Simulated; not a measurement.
# Which transitions make the dielectric constant of HfS₂?

HfS₂ (space group P3̄m1, No. 164), a = 3.635 Å and c = 5.855 Å. The run used r²SCAN, for independent particles, on a mesh of 12 × 12 × 6 k-points with the bands interpolated in between, with Gaussian lines of 0.17 eV full width. The field points along the optic axis.

All transitions between bands add to the electrons' share of the dielectric constant, ε∞, each weighted by the inverse of its energy.

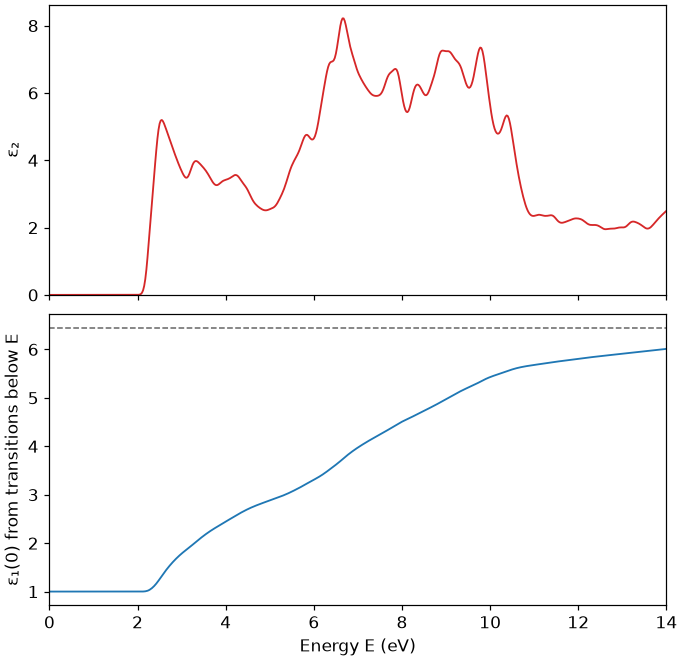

The lower curve adds up the transitions by ε₁(0) = 1 + (2/π) ∫ ε₂(E)/E dE, from zero to the energy on the axis. The dashed line marks where the run's own curve of ε₁ starts, 6.45. Half of what exceeds 1 is reached at 6.6 eV; transitions above 10 eV add 1.02. The integral ends at 6.01; the missing 0.44 belongs to transitions beyond the plot. Weighted with E instead of 1/E, the same integral counts electrons: up to 14 eV it comes to 12.0 electrons for each HfS₂.

Local fields, left out here, as a rule lower ε∞. Excitons are missing, so measured absorption is stronger near its onset. r²SCAN as a rule gives too small a gap, while the missing spin–orbit coupling, sizeable for Hf, as a rule widens it.

Values given without a source come from calculations.

The run (SCF, optical response and bands, r2SCAN, HfS2, 3 atoms, k-mesh 7×7×4, cutoff 500 eV, dense mesh 12×12×6) took 49 s on 4 threads of Arm Neoverse V2, shared host.
